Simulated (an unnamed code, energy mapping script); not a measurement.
# Spin model of MnBr2 from collinear orders

Wanted: the magnetic order of MnBr2, its couplings and an estimate of its ordering temperature, by HSE06.

Main program and level: unnamed code; HSE06; plane waves, collinear spin, no spin–orbit coupling.

### Step 1. The structure

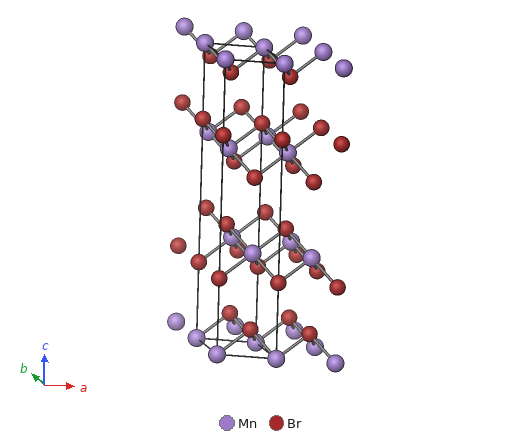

Start, viewed slightly off an axis; manganese light purple, bromine red. 2×2×1 cells are drawn. This picture shows the conventional cell, with its axes. Bonds to atoms that aren't drawn are left out. Some periodic images of atoms are drawn too.

The cell comes from a database of computed structures, and need not be the one that the compound takes in experiment.

Exact exchange localises the open shell without a U to choose, and it is dear.

### Step 2. Parallel start in cell A (6 atoms)

The parallel order is the zero of energy for this cell and mesh.

The input, input.yaml:

```yaml
crystal:
  lattice:
    - [-3.874500466, 0.0, 0.0]
    - [0.0, 6.71083166, 0.0]
    - [1.937250233, -1.118471943, -6.603203142]
  atoms:
    - { symbol: Mn, position: [0.0, 0.0, 0.0], spin: 4.5 }
    - { symbol: Mn, position: [0.5, 0.5, 0.0], spin: 4.5 }
    - { symbol: Br, position: [0.88608644, 0.62869548, 0.77217288] }
    - { symbol: Br, position: [0.38608644, 0.12869548, 0.77217288] }
    - { symbol: Br, position: [0.61391356, 0.87130452, 0.22782712] }
    - { symbol: Br, position: [0.11391356, 0.37130452, 0.22782712] }
magnetization:
  spin_polarized: true
kpoints:
  mp_grid: { grid: [5, 3, 5] }
hamiltonian:
  xc: hse06
scf:
  occupations: { method: fermi_dirac, width: 0.05 }
output:
  eigenvalues: true
```

On the command line:

```bash
$ dft run input.yaml --threads 4 --pin off --max-ram 8192MiB --backend cpu --events-out ev --progress --plain --runs-dir out
```

Numbers of over 12 decimals in the logs are rounded to 6 here.

The program printed:

```text
Engine: dft, aarch64-unknown-linux-gnu
Pseudopotentials: kind: paw
Pseudopotential: Mn, paw, valence charge 15, recommended cutoff 420 eV (normal), Mn.paw
Pseudopotential: Br, paw, valence charge 7, recommended cutoff 420 eV (normal), Br.paw
Functional definition: HSE06
  parameter a = 0.25
  parameter omega = 0.11/bohr
  exchange = pbe_x - a*pbe_x_sr(omega) + a*exact_x_sr(omega)
  correlation = pbe_c
Crystal: 6 atoms, lattice volume = 171.691 Å³
Basis set: ecut = 420 eV, 3369 PW (Γ)
Bands: 41, of which v1, the nominal top of the filled ones, is band 29 counted from 1 (28 counted from 0)
Symmetry: 8 space group operations
Space group: R-3m (ITA 166), of the structure as read, at distance tolerance 5.6e-5 Å
Magnetic group: BNS 166.97 (UNI 1327), of the structure as read, at distance tolerance 5.6e-5 Å
k-points: 24 of 75
Non-local potential: Mn, projectors of the file, l = 0: 3, l = 1: 2, l = 2: 3, l = 3: 1
Non-local potential: Br, projectors of the file, l = 0: 2, l = 1: 2, l = 2: 2
PAW form: soft (Blöchl's): semilocal exchange-correlation on the pseudo side does not see the compensation charge
PAW frozen core: Mn, regenerated for the run's functional, and the local potential with it (the file was generated under x = pbe(κ = 0.804, μ = 0.219515), c = pbe(β = 0.066725))
PAW frozen core: Br, regenerated for the run's functional, and the local potential with it (the file was generated under x = pbe(κ = 0.804, μ = 0.219515), c = pbe(β = 0.066725))
PAW one-centre angular grid: Mn, 590 points (default); XC on 64 Gauss nodes
PAW one-centre angular grid: Br, 110 points (default); XC on 64 Gauss nodes
Initial density: superposition of atomic densities (chi_scale 0.1, normalization cell, long waves kept (reshape's long-wave potential 0.23 eV rms))
Starting moments: Σ|m| = 9 μB on 2 of 6 sites
Initial wavefunctions: pseudopotential atomic-orbital guess
Functional: x = pbe(κ = 0.804, μ = 0.219515), c = pbe(β = 0.066725), warm-up for x = pbe(κ = 0.804, μ = 0.219515) + 0.25 (exact − pbe) at short range (hse, ω = 0.207870 Å⁻¹), c = pbe(β = 0.066725); HSE06 as pw.x's `hse` composes it (authors' and Libxc's form: `xc: wpbeh`)
SCF iter   1: F=—  HF=-18962.290406 eV  |F-HF|=—  |Δ(HF+E_count)|=         —  Δρ=3.60e-1 (↑7.88e-2 ↓3.60e-1)  dr2=4.38e2  dr2_m=3.58e1  M=0.647 μB ∫|m|=1.453 μB  β_m=0.30  ethr=1.00e-1  ⟨swp⟩=6.1  Hψ=5870  notcnv=0
preconditioner: auto → Kerker (q_TF=auto, 2.277 Å⁻¹)  [metal: Δε(μ)=0.010 eV  Ē_g=9.632 eV  σ=0.050 eV  W_gap=0.05  n_scr=40 (ndim 8)  ℏωp=18.4 eV  f_vac=0.096  D(μ)=5.80/eV (n_scr^D=46)]
spin=Collinear: Kerker preconditioning applied to the charge; magnetization (m = ρ↑ − ρ↓) channel mixes plain (no charge-response kernel on spin).
SCF iter   2: F=—  HF=-18941.665823 eV  |F-HF|=—  |Δ(HF+E_count)|=    2.06e1  Δρ=9.51e-2 (↑7.17e-2 ↓9.51e-2)  dr2=2.94e1  dr2_m=1.11e0  M=9.426 μB ∫|m|=9.427 μB  β_m=1.00  ethr=1.00e-1  ⟨swp⟩=4.6  Hψ=5620  notcnv=0
SCF iter   3: F=—  HF=-18935.931795 eV  |F-HF|=—  |Δ(HF+E_count)|=    5.73e0  Δρ=5.83e-2 (↑1.92e-2 ↓5.83e-2)  dr2=6.89e0  dr2_m=8.16e-1  M=10.000 μB ∫|m|=10.001 μB  β_m=1.00  ethr=5.07e-2  ⟨swp⟩=4.0  Hψ=4551  notcnv=0
SCF iter   4: F=—  HF=-18934.366723 eV  |F-HF|=—  |Δ(HF+E_count)|=    1.57e0  Δρ=1.73e-2 (↑1.73e-2 ↓8.57e-3)  dr2=1.10e0  dr2_m=2.03e-1  M=10.000 μB ∫|m|=10.002 μB  β_m=0.30  ethr=1.19e-2  ⟨swp⟩=4.9  Hψ=5779  notcnv=0  defer=8
Mixer restart at iter 4: flushing history
spin-set hold released at iteration 4 (site moments contracting): the magnetisation degrees of freedom join the quasi-Newton model from the next iteration; the mixer history was flushed
SCF iter   5: F=—  HF=-18934.746832 eV  |F-HF|=—  |Δ(HF+E_count)|=   3.80e-1  Δρ=1.05e-2 (↑1.05e-2 ↓8.57e-3)  dr2=6.50e-1  dr2_m=1.12e-1  M=10.000 μB ∫|m|=10.002 μB  β_m=0.64  ethr=1.90e-3  ⟨swp⟩=3.4  Hψ=4182  notcnv=0  defer=9
SCF iter   6: F=—  HF=-18935.159617 eV  |F-HF|=—  |Δ(HF+E_count)|=   4.13e-1  Δρ=5.73e-3 (↑5.73e-3 ↓2.23e-3)  dr2=2.45e-1  dr2_m=9.60e-3  M=10.000 μB ∫|m|=10.002 μB  β_m=0.59  ethr=1.12e-3  ⟨swp⟩=4.8  Hψ=4931  notcnv=0  defer=17
SCF iter   7: F=—  HF=-18935.118858 eV  |F-HF|=—  |Δ(HF+E_count)|=   4.08e-2  Δρ=1.36e-3 (↑1.33e-3 ↓1.36e-3)  dr2=8.30e-2  dr2_m=2.37e-5  M=10.000 μB ∫|m|=10.002 μB  β_m=0.80  ethr=4.22e-4  ⟨swp⟩=4.2  Hψ=4592  notcnv=0  defer=13
SCF iter   8: F=—  HF=-18935.119383 eV  |F-HF|=—  |Δ(HF+E_count)|=   5.26e-4  Δρ=9.54e-4 (↑9.54e-4 ↓5.63e-4)  dr2=1.20e-2  dr2_m=1.80e-4  M=10.000 μB ∫|m|=10.002 μB  β_m=0.90  ethr=1.43e-4  ⟨swp⟩=4.8  Hψ=4677  notcnv=0  defer=15
iter 9 solved again at ethr=7.83e-7 eV; its pass at ethr=2.08e-5 eV (dr2=4.54e-4 eV) is discarded
[...]
SCF 1 stopped early in 10 iterations: F = -18935.123320 eV  dr2 = 1.25e-4
  greatest PAW one-centre occupation: 1.004 electrons in one spin orbital (limit 2), on the Mn atom at site 1 (counted from 0), in its partial waves of l = 1
Initial density: handed on by an earlier stage of this run
Starting moments: Σ|m| = 9 μB on 2 of 6 sites; this step starts from the density that it was given
Initial wavefunctions: those handed on with the density
Functional: x = pbe(κ = 0.804, μ = 0.219515) + 0.25 (exact − pbe) at short range (hse, ω = 0.207870 Å⁻¹), c = pbe(β = 0.066725); HSE06 as pw.x's `hse` composes it (authors' and Libxc's form: `xc: wpbeh`)
Exchange kernel: α = 0.2500, screened, ω = 0.2079 Å⁻¹, Wigner–Seitz truncation, v(0) = 1045.6892 eV·Å³, q-mesh 5×3×5, nearest image of the exchange supercell L = 19.37 Å, pair-density grid 25×45×45, without the augmentation charges, whose exchange is taken in its separable form by FFT convolution over the k-point mesh (the finest that the files' search goes to), smooth part of the exact exchange by density-matrix convolution
Frozen-core exchange: fock
SCF iter   1: F=—  HF=-18943.863757 eV  |F-HF|=—  |Δ(HF+E_count)|=         —  Δρ=7.47e-3 (↑6.52e-3 ↓7.47e-3)  dr2=9.79e-2  dr2_m=6.62e-2  M=10.000 μB ∫|m|=10.006 μB  β_m=0.30  ethr=2.15e-6  ⟨swp⟩=11.0  Hψ=10871  notcnv=0
preconditioner: auto → none  [insulator: Δε(μ)=4.100 eV  Ē_g=11.966 eV  σ=0.050 eV  W_gap=1.00  n_scr=40 (ndim 8)  ℏωp=18.4 eV  f_vac=0.122  D(μ)=0.00/eV (n_scr^D=0)]
SCF iter   2: F=—  HF=-18943.904153 eV  |F-HF|=—  |Δ(HF+E_count)|=   4.04e-2  Δρ=7.21e-3 (↑7.21e-3 ↓5.44e-3)  dr2=2.75e-2  dr2_m=5.63e-2  M=10.000 μB ∫|m|=10.006 μB  β_m=0.54  ethr=2.15e-6  ⟨swp⟩=4.8  Hψ=7347  notcnv=0  defer=1
SCF iter   3: F=—  HF=-18943.907182 eV  |F-HF|=—  |Δ(HF+E_count)|=   3.03e-3  Δρ=1.90e-3 (↑1.65e-3 ↓1.90e-3)  dr2=1.17e-3  dr2_m=4.53e-3  M=10.000 μB ∫|m|=10.006 μB  β_m=0.61  ethr=2.15e-6  ⟨swp⟩=4.2  Hψ=6413  notcnv=0  defer=1
SCF iter   4: F=—  HF=-18943.907636 eV  |F-HF|=—  |Δ(HF+E_count)|=   4.55e-4  Δρ=3.10e-4 (↑1.64e-4 ↓3.10e-4)  dr2=5.11e-4  dr2_m=2.60e-5  M=10.000 μB ∫|m|=10.006 μB  β_m=0.65  ethr=1.82e-6  ⟨swp⟩=3.8  Hψ=4450  notcnv=0  defer=4
SCF iter   5: F=—  HF=-18943.907473 eV  |F-HF|=—  |Δ(HF+E_count)|=   1.63e-4  Δρ=8.78e-5 (↑4.87e-5 ↓8.78e-5)  dr2=8.26e-5  dr2_m=3.14e-6  M=10.000 μB ∫|m|=10.006 μB  β_m=0.60  ethr=8.53e-7  ⟨swp⟩=3.5  Hψ=4317  notcnv=0  defer=5
SCF iter   6: F=-18943.907442 eV  HF=-18943.907448 eV  |F-HF|=5.73e-6  |Δ(HF+E_count)|=   2.53e-5  Δρ=2.89e-5 (↑2.89e-5 ↓1.98e-5)  dr2=6.19e-6  dr2_m=1.04e-7  M=10.000 μB ∫|m|=10.006 μB  ethr=1.36e-7  ⟨swp⟩=3.7  Hψ=4005  notcnv=0  defer=7
SCF 2 stopped early in 6 iterations: F = -18943.907442 eV  dr2 = 6.19e-6
  greatest PAW one-centre occupation: 1.006 electrons in one spin orbital (limit 2), on the Mn atom at site 1 (counted from 0), in its partial waves of l = 1
hybrid outer 1: dexx = +7.248e-2 eV, tail = 2.52e-4 eV
Exchange kernel: α = 0.2500, screened, ω = 0.2079 Å⁻¹, Wigner–Seitz truncation, v(0) = 1045.6892 eV·Å³, q-mesh 5×3×5, nearest image of the exchange supercell L = 19.37 Å, pair-density grid 25×45×45, without the augmentation charges, whose exchange is taken in its separable form by FFT convolution over the k-point mesh (the finest that the files' search goes to), smooth part of the exact exchange by density-matrix convolution
Frozen-core exchange: fock
SCF iter   1: F=—  HF=-18943.906981 eV  |F-HF|=—  |Δ(HF+E_count)|=         —  Δρ=1.04e-4 (↑1.04e-4 ↓2.84e-5)  dr2=1.05e-5  dr2_m=4.55e-6  M=10.000 μB ∫|m|=10.006 μB  β_m=0.30  ethr=2.17e-6  ⟨swp⟩=6.2  Hψ=5029  notcnv=0
preconditioner: auto → none  [insulator: Δε(μ)=4.074 eV  Ē_g=11.996 eV  σ=0.050 eV  W_gap=1.00  n_scr=40 (ndim 8)  ℏωp=18.4 eV  f_vac=0.128  D(μ)=0.00/eV (n_scr^D=0)]
SCF iter   2: F=—  HF=-18943.906988 eV  |F-HF|=—  |Δ(HF+E_count)|=   7.27e-6  Δρ=7.11e-5 (↑7.11e-5 ↓2.80e-5)  dr2=4.53e-6  dr2_m=2.73e-6  M=10.000 μB ∫|m|=10.006 μB  β_m=0.53  ethr=1.75e-8  ⟨swp⟩=4.5  Hψ=5038  notcnv=0  defer=3
SCF iter   3: F=—  HF=-18943.906989 eV  |F-HF|=—  |Δ(HF+E_count)|=   1.33e-6  Δρ=1.26e-5 (↑1.26e-5 ↓1.19e-5)  dr2=7.55e-7  dr2_m=2.85e-8  M=10.000 μB ∫|m|=10.006 μB  β_m=0.52  ethr=7.77e-9  ⟨swp⟩=3.9  Hψ=4902  notcnv=0  defer=4
SCF iter   4: F=-18943.906989 eV  HF=-18943.906989 eV  |F-HF|=4.12e-8  |Δ(HF+E_count)|=   4.81e-7  Δρ=6.02e-6 (↑6.02e-6 ↓4.13e-6)  dr2=8.52e-8  dr2_m=2.15e-8  M=10.000 μB ∫|m|=10.006 μB  ethr=1.20e-9  ⟨swp⟩=4.4  Hψ=4762  notcnv=0  defer=21
SCF 3 converged in 4 iterations: F = -18943.906989 eV  dr2 = 8.52e-8
hybrid outer 2: dexx = +4.847e-6 eV, tail = 4.75e-7 eV, Δε = 7.01e-3 eV (about 3.53e-4 eV left of the loop's levels)
this state was not tested for a lower state beside it, because the functional holds exact exchange (a hybrid, or Hartree-Fock), whose exchange loop this test does not read (fock_operator); the stability check (scf.self_checks: high) cannot read this state: a pseudopotential is PAW: the check reads norm-conserving sets alone
hybrid SCF converged: 2 outer / 10 inner (+10 warm-up), last move |dexx| = 4.85e-6 eV, tail = 4.75e-7 eV
Magnetization: 10.0000 μB (34.0000 up, 24.0000 down)
Absolute magnetization: 10.0053 μB (∫|ρ↑−ρ↓|, with the PAW one-centre terms)
Spin contamination: 0.0140 ħ² per cell (⟨S²⟩ above its minimum at these occupations)
Per-site moments (μB) at R_I (Å): [(4.570479, 1.112000), (4.570479, 1.112000), (0.072776, 1.112000), (0.072776, 1.112000), (0.072776, 1.112000), (0.072776, 1.112000)]
Free energy (F): -18943.906987 eV
Frozen-core exchange: fock
Harris-Foulkes:  -18943.906987 eV  (|F-HF|=4.12e-8)
Internal energy: -18943.906987 eV  (E = F + TS)
E sigma→0 (E₀):  -18943.906987 eV
Fermi energy:    5.012347 eV
--- Per-component energies (eV) ---
  E_band       = -974.276330
  E_kinetic    = 1127.236622
  E_local      = -7776.999951  (includes V_loc(G=0)·N_el)
  E_nonlocal   = 793.156751
  E_hartree    = 3188.997198
  E_xc         = -1008.437399
  E_vxc        = -554.622777  (∫ρ·V_xc dr)
  E_exx        = -187.155800  (= α·E_x^exact, valence–valence)
  E_paw        = -11696.662717  (= ΣΔE_a)
  E_vpaw       = -566.735397  (= ΣTr[D̂ρ^β])
  E_aug_tail   = -0.000020  (compensation charges beyond the density's cutoff)
  E_ewald      = -3382.195674
  E_core_change = -1.845997  (= ΣΔE_core)
  E_smearing   = -0.000000  (= −TS)
  E_closure    = -0.000000  (closes the sum)
  Σ components = -18943.906987   (vs F -18943.906987, Δ=0.00e0)
--- Band table (eV; the first three rows and the last of 48) ---
  k-point 0 ↑: bands = [... 25 lower, 0.6069, 0.7948, 1.9137, 1.9141, 1.9349, 2.3520, 2.7123, 2.9094, ... 8 higher]
  k-point 1 ↑: bands = [... 25 lower, 0.6732, 0.7628, 1.6375, 1.8935, 1.8939, 2.4955, 2.7550, 2.9271, ... 8 higher]
  k-point 2 ↑: bands = [... 25 lower, 0.7130, 0.7843, 1.0963, 1.8622, 1.8626, 2.7248, 2.8222, 2.9544, ... 8 higher]
  k-point 23 ↓: bands = [... 25 lower, 7.3948, 8.2759, 8.2895, 8.2990, 8.3664, 8.7297, 8.7464, 8.8836, ... 8 higher]
```

The job ended after 1.9 min (4 threads of Arm Neoverse V2, shared host; peak memory 4.6 GiB; 7.1 min of CPU time).

The column dr2 measures how far the density is from self-consistency, as an energy; F and HF (Harris–Foulkes) agree once it is small.

Spin moment in the sphere by atom:

| atom | spin moment in the sphere (μB) |
| --- | --- |
| Mn1 | 4.57 |
| Mn2 | 4.57 |
| Br3 | 0.07 |
| Br4 | 0.07 |
| Br5 | 0.07 |
| Br6 | 0.07 |

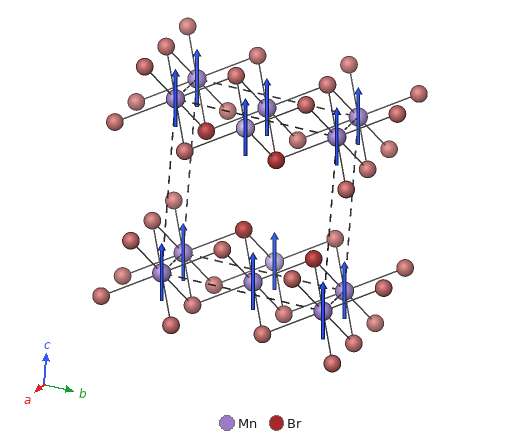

Spin moment in the sphere as arrows, the longest 4.57 μB. Up and down stand for the sign. Arrows give size and sign along the axis of quantisation, drawn up and down the page. Some periodic images of atoms are drawn too.

The run ends ferromagnetic.

### Step 3. Run 2 (compensated +−; cell A, 6 atoms)

This order reverses 4 of the 6 neighbours at 3.88 Å, counted for an average magnetic atom.

input.yaml, as its differences from that of step 2:

```diff
@@ -7,3 +7,3 @@
     - { symbol: Mn, position: [0.0, 0.0, 0.0], spin: 4.5 }
-    - { symbol: Mn, position: [0.5, 0.5, 0.0], spin: 4.5 }
+    - { symbol: Mn, position: [0.5, 0.5, 0.0], spin: -4.5 }
     - { symbol: Br, position: [0.88608644, 0.62869548, 0.77217288] }
```

The program printed:

```text
[...]
Crystal: 6 atoms, lattice volume = 171.691 Å³
Basis set: ecut = 420 eV, 3369 PW (Γ)
Bands: 41, of which v1, the nominal top of the filled ones, is band 29 counted from 1 (28 counted from 0)
Symmetry: 4 space group operations
[...]
k-points: 24 of 75
[...]
Starting moments: Σ|m| = 9 μB on 2 of 6 sites
Starting magnetic order: antiferromagnet; a translation exchanges its spin sublattices: spin-degenerate at every k-point
[...]
the translation (0.5, 0.5, 0) carries every atom to within crystal.symmetry.tolerance of an atom of its element with the starting moment reversed, but both spin channels are solved: under a hybrid functional one channel is solved only on norm-conserving pseudopotentials (hamiltonian.pseudopotentials.kind)
SCF iter   1: F=—  HF=-18962.367383 eV  |F-HF|=—  |Δ(HF+E_count)|=         —  Δρ=2.60e-1 (↑2.60e-1 ↓2.60e-1)  dr2=4.37e2  dr2_m=3.54e1  M=0.000 μB ∫|m|=1.358 μB  β_m=0.30  ethr=1.00e-1  ⟨swp⟩=6.1  Hψ=6026  notcnv=0
[...]
SCF iter   9: F=-18935.155268 eV  HF=-18935.155273 eV  |F-HF|=5.71e-6  |Δ(HF+E_count)|=   2.60e-4  Δρ=1.87e-4 (↑1.87e-4 ↓1.81e-4)  dr2=3.95e-5  dr2_m=3.82e-5  M=-0.000 μB ∫|m|=9.556 μB  ethr=2.29e-7  ⟨swp⟩=4.0  Hψ=5360  notcnv=0
SCF 1 stopped early in 9 iterations: F = -18935.155268 eV  dr2 = 3.95e-5
[...]
Frozen-core exchange: fock
SCF iter   1: F=—  HF=-18943.865891 eV  |F-HF|=—  |Δ(HF+E_count)|=         —  Δρ=7.64e-3 (↑7.64e-3 ↓7.64e-3)  dr2=1.10e-1  dr2_m=8.00e-2  M=0.000 μB ∫|m|=9.755 μB  β_m=0.30  ethr=6.82e-7  ⟨swp⟩=12.2  Hψ=12064  notcnv=0
[...]
SCF iter   6: F=-18943.910464 eV  HF=-18943.910468 eV  |F-HF|=4.57e-6  |Δ(HF+E_count)|=   1.79e-5  Δρ=2.04e-5 (↑2.03e-5 ↓2.04e-5)  dr2=5.20e-6  dr2_m=1.01e-7  M=0.000 μB ∫|m|=9.765 μB  ethr=1.01e-7  ⟨swp⟩=3.4  Hψ=3937  notcnv=0  defer=6
SCF 2 stopped early in 6 iterations: F = -18943.910464 eV  dr2 = 5.20e-6
[...]
hybrid outer 1: dexx = +7.650e-2 eV, tail = 2.62e-4 eV
[...]
Frozen-core exchange: fock
SCF iter   1: F=—  HF=-18943.909851 eV  |F-HF|=—  |Δ(HF+E_count)|=         —  Δρ=7.98e-5 (↑7.98e-5 ↓6.75e-5)  dr2=1.01e-5  dr2_m=4.30e-6  M=0.000 μB ∫|m|=9.765 μB  β_m=0.30  ethr=2.26e-6  ⟨swp⟩=6.2  Hψ=5048  notcnv=0
[...]
SCF iter   5: F=-18943.909861 eV  HF=-18943.909861 eV  |F-HF|=1.29e-8  |Δ(HF+E_count)|=   2.02e-8  Δρ=1.74e-6 (↑1.71e-6 ↓1.74e-6)  dr2=1.92e-8  dr2_m=2.75e-9  M=0.000 μB ∫|m|=9.765 μB  ethr=1.85e-10  ⟨swp⟩=4.6  Hψ=4674  notcnv=0  defer=27
SCF 3 converged in 5 iterations: F = -18943.909861 eV  dr2 = 1.92e-8
[...]
Magnetization: 0.0000 μB (29.0000 up, 29.0000 down)
Absolute magnetization: 9.7648 μB (∫|ρ↑−ρ↓|, with the PAW one-centre terms)
[...]
Per-site moments (μB) at R_I (Å): [(4.562101, 1.112000), (-4.562110, 1.112000), (-0.022614, 1.112000), (0.022619, 1.112000), (0.022619, 1.112000), (-0.022614, 1.112000)]
Free energy (F): -18943.909857 eV
Frozen-core exchange: fock
[...]
Internal energy: -18943.909857 eV  (E = F + TS)
E sigma→0 (E₀):  -18943.909857 eV
Fermi energy:    5.094486 eV
[...]
--- Band table (eV; the first three rows and the last of 48) ---
  k-point 0 ↑: bands = [... 25 lower, 1.9956, 2.0107, 2.6718, 2.7099, 7.3865, 7.5593, 8.1142, 8.2469, ... 8 higher]
  k-point 1 ↑: bands = [... 25 lower, 1.9756, 1.9761, 2.7365, 2.7377, 7.3694, 7.6892, 8.1193, 8.4507, ... 8 higher]
  k-point 2 ↑: bands = [... 25 lower, 1.9441, 1.9443, 2.7811, 2.8492, 7.3305, 7.7433, 8.1274, 8.6667, ... 8 higher]
  k-point 23 ↓: bands = [... 25 lower, 1.2810, 1.3882, 2.4522, 2.7171, 7.6225, 7.8397, 8.3176, 8.6464, ... 8 higher]
```

Elapsed: 1.9 min, on 4 threads; peak memory 4.6 GiB.

Spin moment in the sphere by atom:

| atom | spin moment in the sphere (μB) |
| --- | --- |
| Mn1 | 4.56 |
| Mn2 | -4.56 |
| Br3 | -0.02 |
| Br4 | 0.02 |
| Br5 | 0.02 |
| Br6 | -0.02 |

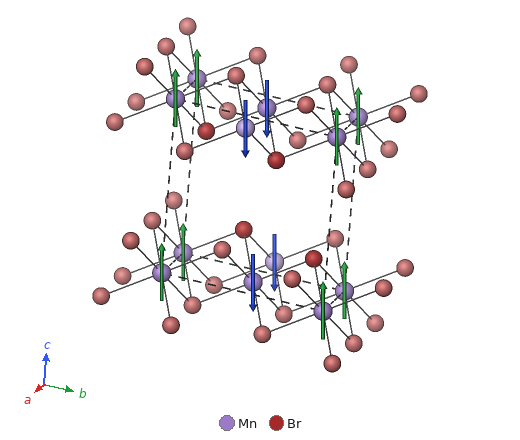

Spin moment in the sphere as arrows, the longest 4.56 μB. Up and down stand for the sign. Arrows give size and sign along the axis of quantisation, drawn up and down the page. The two directions have two colours. Some periodic images of atoms are drawn too.

The run ends antiferromagnetic, 1.43 meV a magnetic atom below the parallel order of its cell.

### Step 4. The fit

Each energy difference is a sum of couplings weighted by the pairs that the order reverses. A few near shells are fitted to the differences by least squares. Energies are those extrapolated to zero occupation width, not the free energies F.

Energies from the parallel order of the same cell:

| order | atoms | energy (meV a magnetic atom) | moments (μB) | moments kept as typed | opposed neighbours at 3.88 Å |
| --- | --- | --- | --- | --- | --- |
| parallel | 6 | 0.00 | 4.57 | yes | 0 |
| compensated +− | 6 | -1.43 | 4.56 | yes | 4 |

The Heisenberg fit (each pair counts twice, positive J is ferromagnetic):

| pair | distance (Å) | neighbours | J (meV) |
| --- | --- | --- | --- |
| Mn–Mn | 3.88 | 6 | -0.179 |

These orders cannot tell some unfitted shells from fitted ones: the value at 3.88 Å holds J(3.88) + J(6.71); other unfitted shells add to the values wholly or in part. No temperature is drawn.

Limits of this fit: one energy difference fixes this value, which holds the part of every shell that the order reverses.

### Step 5. Against another level

The first set of orders, under PBE+U (4 eV), took 53 s of CPU time summed over its finished orders (seed run apart), these 14 min.

| quantity | this set | first set |
| --- | --- | --- |
| J at 3.88 Å, meV | -0.179 | -0.0861 |

The coupling that led in the first set goes from -0.0861 to -0.179 meV.

### Step 6. What came out

| Property | Result |
| --- | --- |
| lowest order tried | compensated +− |
| largest fitted value (a combination of shells), Mn–Mn at 3.88 Å | -0.179 meV |

**Reading.** Of the orders tried, MnBr2 prefers the order “compensated +−” under HSE06, with 4 of 6 neighbours at 3.88 Å opposed. How the layers stack magnetically is not fixed by these couplings. Orders that were not tried, spirals among them, may lie lower. The largest fitted value is -0.18 meV, at 3.88 Å. It is a combination of shells that these orders cannot split, so neither its size nor its sign can be laid on that pair alone. The orders also reverse pairs at 6.71 and 6.97 Å, which are not fitted, so the fitted values hold their part too. No fitted order reverses the pairs at 7.75 Å, so their coupling is unknown and is set to zero in the model. 1 energy difference fixes 1 coupling with none to spare, so the fit tests nothing. In the fitted orders moments change by up to 0.18 % against the parallel run of the same cell, so their size stays put. With a near shell that the orders cannot separate, no temperature is given.

[Logs and program files are shortened in this print: banners, set-up blocks, solver, clock and traceback lines can be left out without a mark of their own.]

[Logs are printed without paths, hosts, clocks, repeated set-up lines and the standing remarks that a program may print on its own settings, such as how far it seeks lower states.]

[Hosts, paths, dates, database ids (printed as entryN), source tags and the programs' standing remarks are cut or masked in the printed files.]

[Where a cell is said to come from a database of computed structures, the database is the Materials Project.]
